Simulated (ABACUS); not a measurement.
Band-structure run of RbBr (part 1 of 2)

The run: band-structure run of RbBr (Fm-3m, 2 atoms in the cell). Method and program: Kohn-Sham DFT of a periodic cell, PBEsol, SPMS ONCV 1.0 PBE, no spin polarisation (ABACUS 3.10.1).

The structure derives from an entry of the Crystallography Open Database.

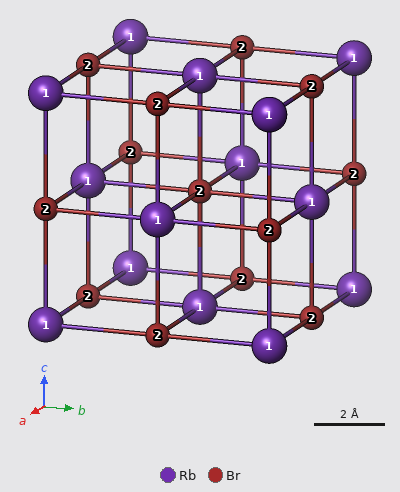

The input geometry (ball-and-stick view of the cell 4 times as large as that of the calculation, set on its symmetry axes, seen slightly off an axis; atoms are numbered from 1 in the order of the input). An atom can appear more than once, as a periodic image.

### The input
```
INPUT_PARAMETERS
suffix              RbBr
calculation         scf
basis_type          pw
pseudo_dir          ./
symmetry            1
dft_functional      pbesol
ecutwfc             60
pseudo_rcut         7
nspin               1
nbands              18
ks_solver           dav
smearing_method     fd
smearing_sigma      0.00367493
scf_thr             1e-08
scf_nmax            100
mixing_type         broyden
mixing_beta         0.7
cal_force           1
cal_stress          1
out_chg             1
kpar                4
```

### File STRU
```
ATOMIC_SPECIES
Rb 85.4678 37_Rb_9_2.8_3.3_pbe_n_v1.0.upf
Br 79.9040 35_Br_7_2.1_2.2_pbe_n_v1.0.upf

LATTICE_CONSTANT
9.1585763302

LATTICE_VECTORS
0.0000000000 0.7071067812 0.7071067812
0.7071067812 0.0000000000 0.7071067812
0.7071067812 0.7071067812 0.0000000000

ATOMIC_POSITIONS
Cartesian

Rb
0.0
1
0.0000000000 0.0000000000 0.0000000000 1 1 1

Br
0.0
1
0.7071067812 0.7071067812 0.7071067812 1 1 1
```

### File KPT
```
K_POINTS
0
Gamma
6 6 6 0 0 0
```

Run on 4 threads of Intel Xeon @ 2.50GHz (Skylake/Cascade Lake), 96 GiB of memory available, shared host.

Launched with:
```bash
OMP_NUM_THREADS=1 mpirun -np 4 abacus > log
```

### What the program printed
```
ABACUS v3.10.1

               Atomic-orbital Based Ab-initio Computation at UStc

 ------------------------------------------------------------------------------------

 READING GENERAL INFORMATION
                           global_out_dir = OUT.RbBr/
                           global_in_card = INPUT
                               pseudo_dir = ./
                              orbital_dir =
                                    DSIZE = 4
                                    GSIZE = 1

 READING UNITCELL INFORMATION
                                    ntype = 2
                  lattice constant (Bohr) = 9.15858
              lattice constant (Angstrom) = 4.84651

 READING ATOM TYPE 1
                               atom label = Rb
                      L=0, number of zeta = 1
                      L=1, number of zeta = 1
                      L=2, number of zeta = 1
             number of atom for this type = 1

 READING ATOM TYPE 2
                               atom label = Br
                      L=0, number of zeta = 1
                      L=1, number of zeta = 1
                      L=2, number of zeta = 1
             number of atom for this type = 1

                        TOTAL ATOM NUMBER = 2
CARTESIAN COORDINATES ( UNIT =       9.158576330200 Bohr ).
    atom                   x                   y                   z     mag                  vx                  vy                  vz
tauc_Rb1            0.0000000000        0.0000000000        0.0000000000  0.0000        0.0000000000        0.0000000000        0.0000000000
tauc_Br1            0.7071067812        0.7071067812        0.7071067812  0.0000        0.0000000000        0.0000000000        0.0000000000

                          Volume (Bohr^3) = 543.211
                             Volume (A^3) = 80.4955

 Lattice vectors: (Cartesian coordinate: in unit of a_0)
                   +0           +0.707107           +0.707107
            +0.707107                  +0           +0.707107
            +0.707107           +0.707107                  +0
 Reciprocal vectors: (Cartesian coordinate: in unit of 2 pi/a_0)
            -0.707107           +0.707107           +0.707107
            +0.707107           -0.707107           +0.707107
            +0.707107           +0.707107           -0.707107
 The esolver type has been set to : ksdft_pw

                PAO radial cut off (Bohr) = 7

 Read in pseudopotential file is 37_Rb_9_2.8_3.3_pbe_n_v1.0.upf
                     pseudopotential type = NC
          exchange-correlation functional = PBE
                 nonlocal core correction = 1
                        valence electrons = 9
                                     lmax = 2
                           number of zeta = 3
                     number of projectors = 6
                           L of projector = 0
                           L of projector = 0
                           L of projector = 1
                           L of projector = 1
                           L of projector = 2
                           L of projector = 2
 XC functional updated to : pbesol
          exchange-correlation functional = PBESOL
                PAO radial cut off (Bohr) = 7

 Read in pseudopotential file is 35_Br_7_2.1_2.2_pbe_n_v1.0.upf
                     pseudopotential type = NC
          exchange-correlation functional = PBE
                 nonlocal core correction = 1
                        valence electrons = 7
                                     lmax = 2
                           number of zeta = 2
                     number of projectors = 6
                           L of projector = 0
                           L of projector = 0
                           L of projector = 1
                           L of projector = 1
                           L of projector = 2
                           L of projector = 2
 XC functional updated to : pbesol
          exchange-correlation functional = PBESOL
     initial pseudo atomic orbital number = 9

 SETUP THE ELECTRONS NUMBER
            electron number of element Rb = 9
      total electron number of element Rb = 9
            electron number of element Br = 7
      total electron number of element Br = 7
            AUTOSET number of electrons:  = 16
                           occupied bands = 8
                                   NBANDS = 18
                                   NLOCAL = 18

%%%%%%%%%%%%%%%%%%%%%%%%%%%%%%%%%%%%%%%%%%%%%%%%%%%%%%%%%%%%%%%%%%%%%%%%%%%%%%%%%%%%%%%%%%%%%%%%%%%%%%%%%%
 Warning: the number of valence electrons in pseudopotential > 1 for Rb: [Kr] 5s1
 Pseudopotentials with additional electrons can yield (more) accurate outcomes, but may be less efficient.
 If you're confident that your chosen pseudopotential is appropriate, you can safely ignore this warning.
%%%%%%%%%%%%%%%%%%%%%%%%%%%%%%%%%%%%%%%%%%%%%%%%%%%%%%%%%%%%%%%%%%%%%%%%%%%%%%%%%%%%%%%%%%%%%%%%%%%%%%%%%%

 SETUP THE PLANE WAVE BASIS
 energy cutoff for charge/potential (unit:Ry) = 240
            fft grid for charge/potential = [ 45, 45, 45 ]
                        fft grid division = [ 1, 1, 1 ]
        big fft grid for charge/potential = [ 45, 45, 45 ]
                                     nbxx = 91125
                                     nrxx = 91125

 SETUP PLANE WAVES FOR CHARGE/POTENTIAL
                    number of plane waves = 34327
                         number of sticks = 1393

 PARALLEL PW FOR CHARGE/POTENTIAL
     PROC   COLUMNS(POT)             PW
        1           1393          34327
 --------------- sum -------------------
        1           1393          34327
                            number of |g| = 342
                                  max |g| = 509.5
                                  min |g| = 0

----------- Double Check Mixing Parameters Begin ------------
mixing_type: broyden
mixing_beta: 0.7
mixing_gg0: 1
mixing_gg0_min: 0.1
mixing_ndim: 8
----------- Double Check Mixing Parameters End ------------

 LATTICE VECTORS: (CARTESIAN COORDINATE: IN UNIT OF A0)
                   +0           +0.707107           +0.707107
            +0.707107                  +0           +0.707107
            +0.707107           +0.707107                  +0
                       right hand lattice = 1
                                   NORM_A = 1
                                   NORM_B = 1
                                   NORM_C = 1
                           ALPHA (DEGREE) = 60
                           BETA  (DEGREE) = 60
                           GAMMA (DEGREE) = 60

 The lattice vectors have been changed (STRU_SIMPLE.cif)

(for optimal symmetric configuration:)
                             BRAVAIS TYPE = 3
                     BRAVAIS LATTICE NAME = 03. Cubic F (face-centered)
                                    ibrav = 3
                                    IBRAV = 3
                                  BRAVAIS = FACE CENTERED CUBIC
                       LATTICE CONSTANT A = 1.41421
Original cell was already a primitive cell.
                        ROTATION MATRICES = 48
              PURE POINT GROUP OPERATIONS = 48
                   SPACE GROUP OPERATIONS = 48
                              POINT GROUP = O_h
               POINT GROUP IN SPACE GROUP = O_h

 SETUP K-POINTS
                                    nspin = 1
                   Input type of k points = Monkhorst-Pack(Gamma)
                                   nkstot = 216
                       right hand lattice = 1
(for reciprocal lattice: )
                             BRAVAIS TYPE = 2
                     BRAVAIS LATTICE NAME = 02. Cubic I (body-centered)
                                    ibrav = 2
                       right hand lattice = 1
(for k-lattice: )
                             BRAVAIS TYPE = 2
                     BRAVAIS LATTICE NAME = 02. Cubic I (body-centered)
                                    ibrav = 2
                       right hand lattice = 1
                        ROTATION MATRICES = 48
                               nkstot_ibz = 16
K-POINTS REDUCTION ACCORDING TO SYMMETRY
     IBZ    DIRECT_X    DIRECT_Y    DIRECT_Z  WEIGHT  ibz2bz
       1  0.00000000  0.00000000  0.00000000  0.0046       0
       2  0.16666667  0.16666667  0.16666667  0.0370       1
       3  0.33333333  0.33333333  0.33333333  0.0370       2
       4  0.50000000  0.50000000  0.50000000  0.0185       3
       5  0.16666667  0.16666667  0.00000000  0.0278       7
       6  0.33333333  0.33333333  0.16666667  0.1111       8
       7  0.50000000  0.50000000  0.33333333  0.1111       9
       8  0.50000000  0.33333333  0.33333333  0.1111      10
       9  0.33333333  0.16666667  0.16666667  0.0556      11
      10  0.33333333  0.33333333  0.00000000  0.0278      14
      11  0.50000000  0.50000000  0.16666667  0.1111      15
      12 -0.33333333  0.33333333  0.33333333  0.0556      16
      13  0.50000000  0.50000000  0.00000000  0.0139      21
      14  0.50000000  0.33333333  0.16666667  0.1111      51
      15  0.50000000  0.33333333 -0.33333333  0.1111      52
      16  0.50000000  0.33333333 -0.16666667  0.0556      58

                               nkstot now = 16
[... K-POINTS DIRECT COORDINATES: 16 rows ...]

           k-point number in this process = 4
       minimum distributed K point number = 4
[... stars of the k points ...]

[... K-POINTS CARTESIAN COORDINATES: 4 rows ...]

[... K-POINTS DIRECT COORDINATES: 4 rows ...]

 SETUP PLANE WAVES FOR WAVE FUNCTIONS
     energy cutoff for wavefunc (unit:Ry) = 60
              fft grid for wave functions = [ 45, 45, 45 ]
                    number of plane waves = 5029
                         number of sticks = 379

 PARALLEL PW FOR WAVE FUNCTIONS
     PROC   COLUMNS(POT)             PW
        1            379           5029
 --------------- sum -------------------
        1            379           5029

 SETUP NONLOCAL PSEUDOPOTENTIALS IN PLANE WAVE BASIS
 Rb non-local projectors:
 projector 1 L=0
 projector 2 L=0
 projector 3 L=1
 projector 4 L=1
 projector 5 L=2
 projector 6 L=2
 Br non-local projectors:
 projector 1 L=0
 projector 2 L=0
 projector 3 L=1
 projector 4 L=1
 projector 5 L=2
 projector 6 L=2
      TOTAL NUMBER OF NONLOCAL PROJECTORS = 36

 Init Non-Local PseudoPotential table :
 Init Non-Local-Pseudopotential done.

                                     npwx = 4314

 Make real space PAO into reciprocal space.
       max mesh points in Pseudopotential = 701
     dq(describe PAO in reciprocal space) = 0.01
                                    max q = 934

 number of pseudo atomic orbitals for Rb is 3
WARNING: norm of atomic wavefunction # 2 of atomic type Rb is 0.999992, renormalized
WARNING: norm of atomic wavefunction # 3 of atomic type Rb is 0.908423, renormalized

 number of pseudo atomic orbitals for Br is 2
WARNING: norm of atomic wavefunction # 1 of atomic type Br is 0.999998, renormalized
WARNING: norm of atomic wavefunction # 2 of atomic type Br is 0.999784, renormalized

 -------------------------------------------
 SELF-CONSISTENT
 -------------------------------------------
                                 init_chg = atomic

 PW ALGORITHM --------------- ION=   1  ELEC=   1--------------------------------
 Notice: Threshold on eigenvalues was too large.
 hsover_error=0.16 > DRHO=0.0884411
 Origin diag ethr = 0.01
 New diag ethr = 0.000552757

 Density error is 0.0880590439801
                          Error Threshold = 0.000552756644489
```
